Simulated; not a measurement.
# Phonon branches of NaCl

NaCl (space group Fm3̄m, No. 225), with a = 5.464 Å. Frequencies computed with LDA from displaced atoms in supercells that cover a 6 × 6 × 6 mesh of wavevectors, at the computed lattice constants.

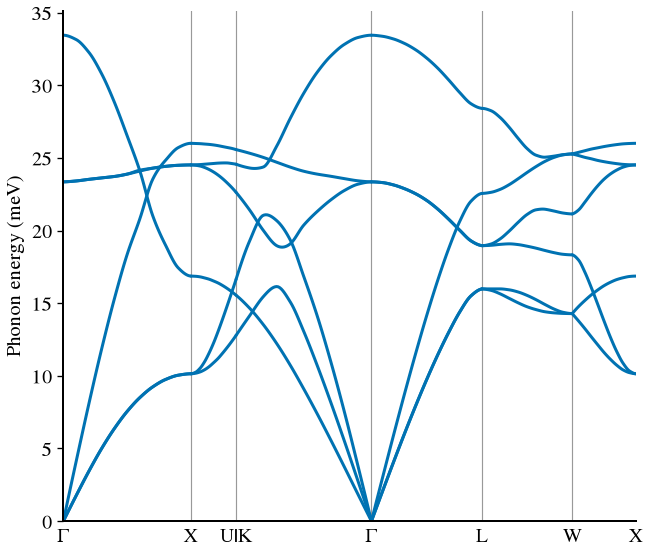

The primitive cell holds two atoms, which makes six branches: three acoustic ones and three optical ones. On the lines shown the spectrum ends at 33.4 meV, at Γ. Along Γ–X, for example, the two lowest branches coincide: they are the transverse acoustic pair, which reaches 10.1 meV at X. The slopes of the acoustic branches next to Γ give speeds of sound towards X of 2.3 km/s for the two transverse waves and 5.4 km/s for the longitudinal one. The LO–TO splitting is included. It puts the highest mode at Γ, approached from X, at 33.4 meV; without it all modes there would lie at 23.3 meV or below.

Cost of the run (finite-displacement phonons and thermal conductivity, LDA, NaCl, 2 atoms in the unit cell, k-mesh 6×6×6, cutoff 420 eV, q-mesh 6×6×6, third-order supercell 3×3×3, dense mesh 19×19×19): 20 min of wall time on 8 threads of Arm Neoverse V2, shared host.
